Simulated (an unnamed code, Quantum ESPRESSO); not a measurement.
# GdS (Fm-3m): zone-centre phonons

Aim: the zone-centre modes of GdS (Fm-3m).

Calculated with Quantum ESPRESSO 7.5; DFT PBEsol, scalar-relativistic, plane waves, PseudoDojo norm-conserving, 4f in core pseudopotentials.

### 1. The structure

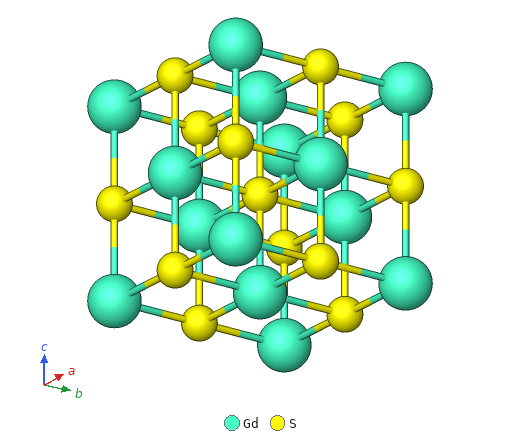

The starting structure, seen from a free direction (gadolinium teal, sulfur yellow). This picture shows the conventional cell, with its axes. Some periodic images of atoms are drawn too.

### 2. A first look

Before anything dear is run, a loose run with smearing shows whether this is a metal and how far the cell is from rest.

The input, probe.in:

```
 &control
    calculation='scf',
    prefix='x',
    outdir='./tmp',
    pseudo_dir='./pseudo',
    tprnfor=.true.,
    tstress=.true.,
    verbosity='high',
 /
 &system
    ibrav=0,
    nat=2,
    ntyp=2,
    ecutwfc=44.0,
    input_dft='pbesol',
    occupations='smearing',
    smearing='gaussian',
    degauss=0.01,
 /
 &electrons
    conv_thr=1.0d-07,
    mixing_beta=0.7,
    electron_maxstep=100,
 /
ATOMIC_SPECIES
 Gd    157.2500  Gd.upf
 S      32.0600  S.upf
CELL_PARAMETERS angstrom
    -2.795598400    0.000000000    2.795598400
     0.000000000    2.795598400    2.795598400
    -2.795598400    2.795598400    0.000000000
ATOMIC_POSITIONS crystal
 Gd     0.000000000   0.000000000   0.000000000
 S      0.500000000   0.500000000   0.500000000
K_POINTS automatic
 6 6 6 0 0 0
```

Command:

```console
> OMP_NUM_THREADS=1 mpirun -n 2 pw.x -nk 2 -in probe.in > probe.out
```

What it wrote:

```text
[banners, grids, parts of the stress and lines that vanish by symmetry left out]
Program PWSCF v.7.5
     IMPORTANT: XC functional enforced from input :
     Exchange-correlation= PBESOL
                           (   1   4  10   8   0   0   0)
[...]
kinetic-energy cutoff     =      44.0000  Ry
     charge density cutoff     =     176.0000  Ry
     scf convergence threshold =      1.0E-07
[...]
Exchange-correlation= PBESOL
                           (   1   4  10   8   0   0   0)
[...]
48 Sym. Ops., with inversion, found
[...]
(     0          1          0      )
                  (     0          0          1      )
[...]
(  0.0000000  1.0000000  0.0000000 )
                  ( -0.0000000 -0.0000000  1.0000000 )
[...]
(     1          0         -1      )
[...]
( -0.0000000 -1.0000000 -0.0000000 )
[...]
(     0          1         -1      )
                  (     0          1          0      )
[...]
( -1.0000000  0.0000000  0.0000000 )
                  (  0.0000000  1.0000000 -0.0000000 )
[...]
number of k points=    16  Gaussian smearing, width (Ry)=  0.0100
[...]
End of self-consistent calculation
[...]
the Fermi energy is    12.3294 ev
!    total energy              =    -105.37626117 Ry
[...]
convergence has been achieved in   8 iterations
[...]
atom    1 type  1   force =     0.00000000    0.00000000    0.00000000
     atom    2 type  2   force =     0.00000000    0.00000000    0.00000000
[...]
Total force =     0.000000     Total SCF correction =     0.000000
[...]
total   stress  (Ry/bohr**3)                   (kbar)     P=      -45.98
[...]
XML data file, charge density, pseudopotentials, collected wavefunctions

   JOB DONE.
```

Elapsed: 4.7 s, on 2 MPI ranks of Arm Neoverse N1, shared host.

Numbers from this step:

```
volume per atom   : 21.85 Å³
pressure          : -4.598 GPa
gap on the k-mesh : 0 eV
```

No gap opens on this mesh, so smearing is kept; the start stands at -4.6 GPa.

### 3. Relaxation

The harmonic expansion starts where the forces on the atoms vanish, and stress shifts the frequencies, so cell and atoms are relaxed with tight thresholds.

The input, relax.in:

```
 &control
    calculation='vc-relax',
    prefix='x',
    outdir='./tmp',
    pseudo_dir='./pseudo',
    tprnfor=.true.,
    tstress=.true.,
    forc_conv_thr=2.0d-05,
    etot_conv_thr=1.0d-07,
    nstep=40,
 /
 &system
    ibrav=0,
    nat=2,
    ntyp=2,
    ecutwfc=44.0,
    input_dft='pbesol',
    occupations='smearing',
    smearing='mv',
    degauss=0.02,
 /
 &electrons
    conv_thr=1.0d-11,
    mixing_beta=0.7,
    electron_maxstep=100,
 /
 &ions
 /
 &cell
    press_conv_thr=0.1,
 /
ATOMIC_SPECIES
 Gd    157.2500  Gd.upf
 S      32.0600  S.upf
CELL_PARAMETERS angstrom
    -2.795598400    0.000000000    2.795598400
     0.000000000    2.795598400    2.795598400
    -2.795598400    2.795598400    0.000000000
ATOMIC_POSITIONS crystal
 Gd     0.000000000   0.000000000   0.000000000
 S      0.500000000   0.500000000   0.500000000
K_POINTS automatic
 10 10 10 0 0 0
```

Command:

```console
> OMP_NUM_THREADS=1 mpirun -n 2 pw.x -nk 2 -in relax.in > relax.out
```

What it wrote:

```text
[banners, grids, parts of the stress and lines that vanish by symmetry left out]
[banner, memory and clock lines left out]
Program PWSCF v.7.5

[...]
Exchange-correlation= PBESOL
                           (   1   4  10   8   0   0   0)
[...]
kinetic-energy cutoff     =      44.0000  Ry
     charge density cutoff     =     176.0000  Ry
     scf convergence threshold =      1.0E-11
[...]
energy convergence thresh.=      1.0E-07
     force convergence thresh. =      2.0E-05
     press convergence thresh. =      1.0E-01
     Exchange-correlation= PBESOL
                           (   1   4  10   8   0   0   0)
[...]
48 Sym. Ops., with inversion, found
[...]
number of k points=    47  Marzari-Vanderbilt smearing, width (Ry)=  0.0200
[...]
c_bands:  1 eigenvalues not converged
[...]
c_bands:  1 eigenvalues not converged
[...]
End of self-consistent calculation
[...]
the Fermi energy is    12.2738 ev
!    total energy              =    -105.37388461 Ry
[...]
convergence has been achieved in  11 iterations
[...]
atom    1 type  1   force =    -0.00000000    0.00000000   -0.00000000
     atom    2 type  2   force =    -0.00000000   -0.00000000    0.00000000
     Total force =     0.000000     Total SCF correction =     0.000000
[...]
total   stress  (Ry/bohr**3)                   (kbar)     P=      -45.21
[...]
number of bfgs steps    =   0
[...]
CELL_PARAMETERS (angstrom)
[...]
ATOMIC_POSITIONS (crystal)
Gd              -0.0000000000       -0.0000000000        0.0000000000
S                0.5000000000        0.5000000000        0.5000000000
[...]
New effective cutoffs (rho, wfc):  176.69   44.68
[...]
End of self-consistent calculation
[...]
the Fermi energy is    12.5773 ev
!    total energy              =    -105.37548320 Ry
[...]
convergence has been achieved in   8 iterations
[...]
atom    1 type  1   force =    -0.00000000   -0.00000000   -0.00000000
     atom    2 type  2   force =     0.00000000    0.00000000    0.00000000
     Total force =     0.000000     Total SCF correction =     0.000000
[...]
total   stress  (Ry/bohr**3)                   (kbar)     P=      -24.08
[...]
number of bfgs steps    =   1
[...]
CELL_PARAMETERS (angstrom)
[...]
ATOMIC_POSITIONS (crystal)
Gd               0.0000000000       -0.0000000000        0.0000000000
S                0.5000000000        0.5000000000        0.5000000000
[...]
New effective cutoffs (rho, wfc):  179.75   45.45
[...]
End of self-consistent calculation
[...]
the Fermi energy is    12.9205 ev
!    total energy              =    -105.37604635 Ry
[...]
convergence has been achieved in  10 iterations
[...]
atom    1 type  1   force =    -0.00000000   -0.00000000    0.00000000
     atom    2 type  2   force =    -0.00000000    0.00000000    0.00000000
     Total force =     0.000000     Total SCF correction =     0.000000
[...]
total   stress  (Ry/bohr**3)                   (kbar)     P=        2.02
[...]
number of bfgs steps    =   2
[...]
CELL_PARAMETERS (angstrom)
[...]
ATOMIC_POSITIONS (crystal)
[...]
New effective cutoffs (rho, wfc):  179.51   45.39
[...]
End of self-consistent calculation
[...]
the Fermi energy is    12.8940 ev
!    total energy              =    -105.37605001 Ry
[...]
convergence has been achieved in   6 iterations
[...]
atom    1 type  1   force =     0.00000000    0.00000000    0.00000000
     atom    2 type  2   force =    -0.00000000   -0.00000000    0.00000000
     Total force =     0.000000     Total SCF correction =     0.000000
[...]
total   stress  (Ry/bohr**3)                   (kbar)     P=       -0.08
[...]
number of bfgs steps    =   3
[...]
small trust_radius: resetting bfgs history
[...]
CELL_PARAMETERS (angstrom)
[...]
ATOMIC_POSITIONS (crystal)
[...]
New effective cutoffs (rho, wfc):  179.52   45.39
[...]
c_bands:  2 eigenvalues not converged
[...]
c_bands:  5 eigenvalues not converged
[...]
End of self-consistent calculation
[...]
the Fermi energy is    12.8945 ev
!    total energy              =    -105.37605001 Ry
[...]
convergence has been achieved in   4 iterations
[...]
atom    1 type  1   force =    -0.00000000   -0.00000000    0.00000000
     atom    2 type  2   force =    -0.00000000   -0.00000000   -0.00000000
     Total force =     0.000000     Total SCF correction =     0.000000
[...]
total   stress  (Ry/bohr**3)                   (kbar)     P=       -0.04
[...]
bfgs converged in   5 scf cycles and   4 bfgs steps
[...]
End of BFGS Geometry Optimization
     Final enthalpy           =    -105.3760500138 Ry
     File ./tmp/x.bfgs deleted, as requested
[...]
CELL_PARAMETERS (angstrom)
[...]
ATOMIC_POSITIONS (crystal)
Gd               0.0000000000       -0.0000000000        0.0000000000
S                0.5000000000        0.5000000000        0.5000000000
[...]
Final scf calculation at the relaxed structure.
[...]
kinetic-energy cutoff     =      44.0000  Ry
     charge density cutoff     =     176.0000  Ry
     scf convergence threshold =      1.0E-13
[...]
press convergence thresh. =      1.0E-01
     Exchange-correlation= PBESOL
                           (   1   4  10   8   0   0   0)
[...]
48 Sym. Ops., with inversion, found
[...]
number of k points=    47  Marzari-Vanderbilt smearing, width (Ry)=  0.0200
[...]
c_bands:  1 eigenvalues not converged
     c_bands:  1 eigenvalues not converged
[...]
End of self-consistent calculation
[...]
the Fermi energy is    12.8946 ev
!    total energy              =    -105.37589473 Ry
[...]
convergence has been achieved in  14 iterations
[...]
atom    1 type  1   force =     0.00000000    0.00000000    0.00000000
     atom    2 type  2   force =    -0.00000000   -0.00000000   -0.00000000
     Total force =     0.000000     Total SCF correction =     0.000000
[...]
total   stress  (Ry/bohr**3)                   (kbar)     P=       -0.99
[...]
XML data file, charge density, pseudopotentials, collected wavefunctions
```

Run time: 65 s. Hardware: 2 MPI ranks; 2.2 min of CPU time.

The steps of the relaxation:

```tsv
step	energy less that of the first step (eV)	largest force (eV/Å)	pressure (GPa)	volume (Å³)
1	0.0000	0.0000	-4.52	43.70
2	-0.0217	0.0000	-2.41	42.70
3	-0.0294	0.0000	0.20	41.61
4	-0.0295	0.0000	-0.01	41.70
5	-0.0295	0.0000	0.00	41.69
6	-0.0273	0.0000	-0.10	41.69
```

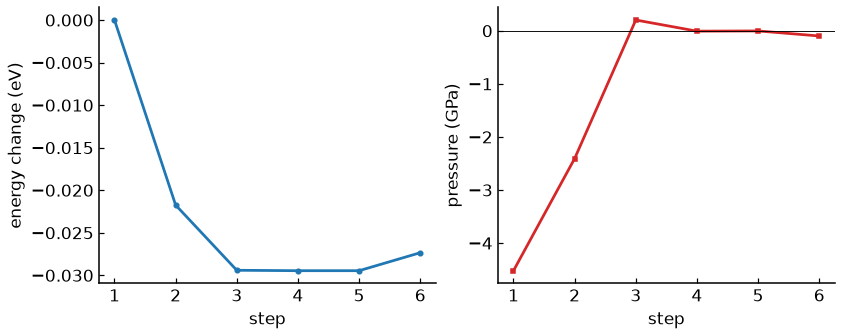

Energy and pressure along the relaxation.

```tsv
conventional cell, symmetrised	before	after	change
a (Å)	5.591	5.504	-1.6 %
b (Å)	5.591	5.504	-1.6 %
c (Å)	5.591	5.504	-1.6 %
volume (Å³/atom)	21.85	20.85	-4.6 %
```

The relaxed structure:

```cif
data_structure
_symmetry_space_group_name_H-M 'P 1'
_symmetry_Int_Tables_number 1
_cell_length_a 3.8922
_cell_length_b 3.8922
_cell_length_c 3.8922
_cell_angle_alpha 60.000
_cell_angle_beta 60.000
_cell_angle_gamma 60.000
_cell_volume 41.69
loop_
_atom_site_label
_atom_site_type_symbol
_atom_site_fract_x
_atom_site_fract_y
_atom_site_fract_z
_atom_site_occupancy
Gd1 Gd 0.00000 0.00000 0.00000 1
S2 S 0.50000 0.50000 0.50000 1
```

The last row of the table of steps is pw.x's closing run on a basis chosen anew for the final cell, so its energy can jump.

This step gave:

| Quantity | Value |
| --- | --- |
| volume per atom | 20.85 Å³ |
| pressure | -0.09900 GPa |

The volume changes by -4.6 % from the cell with which this run began.

### 4. Self-consistent run for the response

The response is built on this ground state, so it is converged far tighter than an energy would need. Smearing stays on, as the first look found no gap above 0.3 eV.

The input, scf.in:

```
 &control
    calculation='scf',
    prefix='x',
    outdir='./tmp',
    pseudo_dir='./pseudo',
    tprnfor=.true.,
    tstress=.true.,
 /
 &system
    ibrav=0,
    nat=2,
    ntyp=2,
    ecutwfc=44.0,
    input_dft='pbesol',
    occupations='smearing',
    smearing='mv',
    degauss=0.02,
 /
 &electrons
    conv_thr=1.0d-12,
    mixing_beta=0.7,
    electron_maxstep=100,
 /
ATOMIC_SPECIES
 Gd    157.2500  Gd.upf
 S      32.0600  S.upf
CELL_PARAMETERS angstrom
    -2.752200802    0.000000000    2.752200802
     0.000000000    2.752200802    2.752200802
    -2.752200802    2.752200802    0.000000000
ATOMIC_POSITIONS crystal
 Gd     0.000000000   0.000000000   0.000000000
 S      0.500000000   0.500000000   0.500000000
K_POINTS automatic
 12 12 12 0 0 0
```

Command:

```console
> OMP_NUM_THREADS=1 mpirun -n 2 pw.x -nk 2 -in scf.in > scf.out
```

What it wrote:

```text
[banners, grids, parts of the stress and lines that vanish by symmetry left out]
[banner, memory and clock lines left out]
Program PWSCF v.7.5

[...]
Exchange-correlation= PBESOL
                           (   1   4  10   8   0   0   0)
[...]
kinetic-energy cutoff     =      44.0000  Ry
     charge density cutoff     =     176.0000  Ry
     scf convergence threshold =      1.0E-12
[...]
Exchange-correlation= PBESOL
                           (   1   4  10   8   0   0   0)
[...]
48 Sym. Ops., with inversion, found
[...]
number of k points=    72  Marzari-Vanderbilt smearing, width (Ry)=  0.0200
[...]
c_bands:  1 eigenvalues not converged
     c_bands:  1 eigenvalues not converged
     c_bands:  1 eigenvalues not converged
[...]
End of self-consistent calculation
[...]
the Fermi energy is    12.8375 ev
!    total energy              =    -105.37630933 Ry
[...]
convergence has been achieved in  15 iterations
[...]
atom    1 type  1   force =    -0.00000000   -0.00000000   -0.00000000
     atom    2 type  2   force =     0.00000000    0.00000000   -0.00000000
     Total force =     0.000000     Total SCF correction =     0.000000
[...]
total   stress  (Ry/bohr**3)                   (kbar)     P=       -1.54
[...]
XML data file, charge density, pseudopotentials, collected wavefunctions
```

The job ended after 25 s (2 MPI ranks).

Numbers from this step:

```
pressure : -0.154 GPa
```

The cell stands at -0.15 GPa, close enough for phonons.

### 5. Linear response at Γ

At q = 0 one unit cell holds all displacements; symmetry groups them into irreducible representations that are solved one by one. With smeared occupations no response to a homogeneous field can be asked.

The input, ph.in:

```
phonons
 &inputph
    prefix='x',
    outdir='./tmp',
    fildyn='g.dyn',
    tr2_ph=1.0d-18,
    alpha_mix(1)=0.4,
    nmix_ph=8,
 /
0.000000000 0.000000000 0.000000000
```

Command:

```console
> OMP_NUM_THREADS=1 mpirun -n 2 ph.x -nk 2 -in ph.in > ph.out
```

What it wrote:

```text
[banners, grids, parts of the stress and lines that vanish by symmetry left out]
[banner, memory and clock lines left out]
Program PHONON v.7.5

     ./tmp/x.save/

     IMPORTANT: XC functional enforced from input :
     Exchange-correlation= PBESOL
                           (   1   4  10   8   0   0   0)
     Any further DFT definition will be discarded
     Please, verify this is what you really want

     G-vector sticks info

     Reading collected, re-writing distributed wavefunctions in ./tmp/

     Number and degeneracy of irreps per q-point
       N         xq(1)         xq(2)         xq(3)   N irreps
       1   0.000000000   0.000000000   0.000000000       2
        3   3

     Calculation of q =    0.0000000   0.0000000   0.0000000

Possibly too few bands at point    1   0.00000   0.00000   0.00000

     phonons

     bravais-lattice index     =            0
     lattice parameter (alat)  =       7.3552  a.u.
     unit-cell volume          =     281.3630 (a.u.)^3
     number of atoms/cell      =            2
     number of atomic types    =            2
     kinetic-energy cut-off    =      44.0000  Ry
     charge density cut-off    =     176.0000  Ry
     convergence threshold     =      1.0E-18
     beta                      =       0.4000
     number of iterations used =            8
     Exchange-correlation= PBESOL
                           (   1   4  10   8   0   0   0)

     celldm(1)=    7.35519  celldm(2)=    0.00000  celldm(3)=    0.00000
     celldm(4)=    0.00000  celldm(5)=    0.00000  celldm(6)=    0.00000

     crystal axes: (cart. coord. in units of alat)
               a(1) = ( -0.7071  0.0000  0.7071 )
               a(2) = (  0.0000  0.7071  0.7071 )
               a(3) = ( -0.7071  0.7071  0.0000 )

     reciprocal axes: (cart. coord. in units 2 pi/alat)
               b(1) = ( -0.7071 -0.7071  0.7071 )
               b(2) = (  0.7071  0.7071  0.7071 )
               b(3) = ( -0.7071  0.7071 -0.7071 )

     Atoms inside the unit cell:

     Cartesian axes

     site n.  atom      mass           positions (alat units)
        1  Gd    157.2500   tau(    1) = (    0.00000    0.00000    0.00000  )
        2  S      32.0600   tau(    2) = (   -0.70711    0.70711    0.70711  )

     Computing dynamical matrix for
                    q = (   0.0000000   0.0000000   0.0000000 )

     49 Sym.Ops. (with q -> -q+G )

     G cutoff =  241.1798  (  11017 G-vectors)     FFT grid: ( 32, 32, 32)

     number of k points=    72  Marzari-Vanderbilt smearing, width (Ry)=  0.0200
                       cart. coord. in units 2pi/alat
        k(    1) = (   0.0000000   0.0000000   0.0000000), wk =   0.0011574
        k(    2) = (  -0.0589256   0.0589256  -0.0589256), wk =   0.0092593
        k(    3) = (  -0.1178511   0.1178511  -0.1178511), wk =   0.0092593
        [... further k-points left out ...]

     PseudoPot. # 1 for Gd read from file:
     ./pseudo/Gd.upf
     Pseudo is Norm-conserving + core correction, Zval = 11.0
     Using radial grid of 1776 points,  7 beta functions with:
                l(1) =   0
                l(2) =   0
                l(3) =   1
                l(4) =   1
                l(5) =   2
                l(6) =   2
                l(7) =   3

     PseudoPot. # 2 for S  read from file:
     ./pseudo/S.upf
     Pseudo is Norm-conserving + core correction, Zval =  6.0
     Using radial grid of 1146 points,  6 beta functions with:
                l(1) =   0
                l(2) =   0
                l(3) =   1
                l(4) =   1
                l(5) =   2
                l(6) =   2

     Mode symmetry, O_h (m-3m)  point group:

     Atomic displacements:
     There are    2 irreducible representations

     Representation     1      3 modes -  To be done

     Representation     2      3 modes -  To be done

     Alpha used in Ewald sum =   1.7000

     Representation #   1 modes #   1   2   3

     Self-consistent Calculation
      thresh= 1.000E-02 alpha_mix =  0.400 |ddv_scf|^2 =  3.781E-07
      thresh= 6.149E-05 alpha_mix =  0.400 |ddv_scf|^2 =  1.997E-08
      thresh= 1.413E-05 alpha_mix =  0.400 |ddv_scf|^2 =  1.152E-09
      thresh= 3.394E-06 alpha_mix =  0.400 |ddv_scf|^2 =  1.769E-11
      thresh= 4.206E-07 alpha_mix =  0.400 |ddv_scf|^2 =  5.247E-13
      thresh= 7.243E-08 alpha_mix =  0.400 |ddv_scf|^2 =  8.850E-14
      thresh= 2.975E-08 alpha_mix =  0.400 |ddv_scf|^2 =  4.201E-16
      thresh= 2.050E-09 alpha_mix =  0.400 |ddv_scf|^2 =  2.024E-18
      thresh= 1.423E-10 alpha_mix =  0.400 |ddv_scf|^2 =  3.695E-19

     End of self-consistent calculation

     Convergence has been achieved

     Representation #   2 modes #   4   5   6

     Self-consistent Calculation
      thresh= 1.000E-02 alpha_mix =  0.400 |ddv_scf|^2 =  1.275E-06
      thresh= 1.129E-04 alpha_mix =  0.400 |ddv_scf|^2 =  8.672E-08
      thresh= 2.945E-05 alpha_mix =  0.400 |ddv_scf|^2 =  2.952E-09
      thresh= 5.434E-06 alpha_mix =  0.400 |ddv_scf|^2 =  1.446E-10
      thresh= 1.202E-06 alpha_mix =  0.400 |ddv_scf|^2 =  1.646E-12
      thresh= 1.283E-07 alpha_mix =  0.400 |ddv_scf|^2 =  2.737E-13
      thresh= 5.232E-08 alpha_mix =  0.400 |ddv_scf|^2 =  2.156E-15
      thresh= 4.644E-09 alpha_mix =  0.400 |ddv_scf|^2 =  4.478E-18
      thresh= 2.116E-10 alpha_mix =  0.400 |ddv_scf|^2 =  6.111E-19

     End of self-consistent calculation

     Convergence has been achieved

     Number of q in the star =    1
     List of q in the star:
          1   0.000000000   0.000000000   0.000000000

     Diagonalizing the dynamical matrix

     q = (    0.000000000   0.000000000   0.000000000 )

 **************************************************************************
     freq (    1) =      -0.187141 [THz] =      -6.242344 [cm-1]
     freq (    2) =      -0.187141 [THz] =      -6.242344 [cm-1]
     freq (    3) =      -0.187141 [THz] =      -6.242344 [cm-1]
     freq (    4) =       8.450323 [THz] =     281.872443 [cm-1]
     freq (    5) =       8.450323 [THz] =     281.872443 [cm-1]
     freq (    6) =       8.450323 [THz] =     281.872443 [cm-1]
 **************************************************************************

     Mode symmetry, O_h (m-3m)  point group:

     freq (   1-   3) =         -6.2  [cm-1]   --> T_1u G_15  G_4- I
     freq (   4-   6) =        281.9  [cm-1]   --> T_1u G_15  G_4- I
```

It took 3.3 min on 2 MPI ranks.

Numbers from this step:

```yaml
largest_acoustic_frequency_at_the_zone_centre_before_the_sum_rule: -6.24 cm⁻¹
highest_optical_zone_centre_mode_no_lo_to_term: 281.9 cm⁻¹
lowest_optical_zone_centre_mode: 281.9 cm⁻¹
```

Optical modes; normalised displacements of the dynamical-matrix file. Modes at Γ, with each element's share of the kinetic energy:

```tsv
mode	frequency (cm⁻¹)	symmetry	Gd %	S %
1	281.9	T1u	17	83
2	281.9	T1u	17	83
3	281.9	T1u	17	83
```

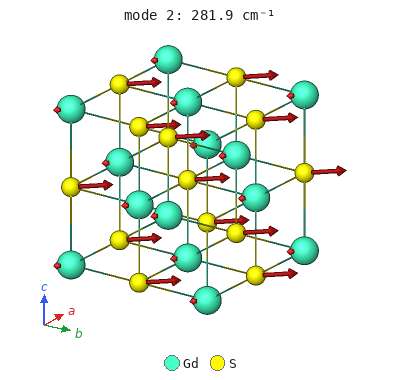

Displacement patterns of mode 2 at Γ; arrows are exaggerated. Some periodic images of atoms are drawn too.

The acoustic modes at Γ come out as far as 6.2 cm⁻¹ from zero, where they should vanish, a small numerical error.

(Part 1 of 2 ends here.)

[Host names and launcher messages were left out of these logs when they were recorded.]

[Logs are printed without paths, hosts, clocks, repeated set-up lines and the standing remarks that a program may print on its own settings, such as how far it seeks lower states.]

[Hosts, paths, dates, database ids (printed as entryN), source tags and the programs' standing remarks are cut or masked in the printed files.]
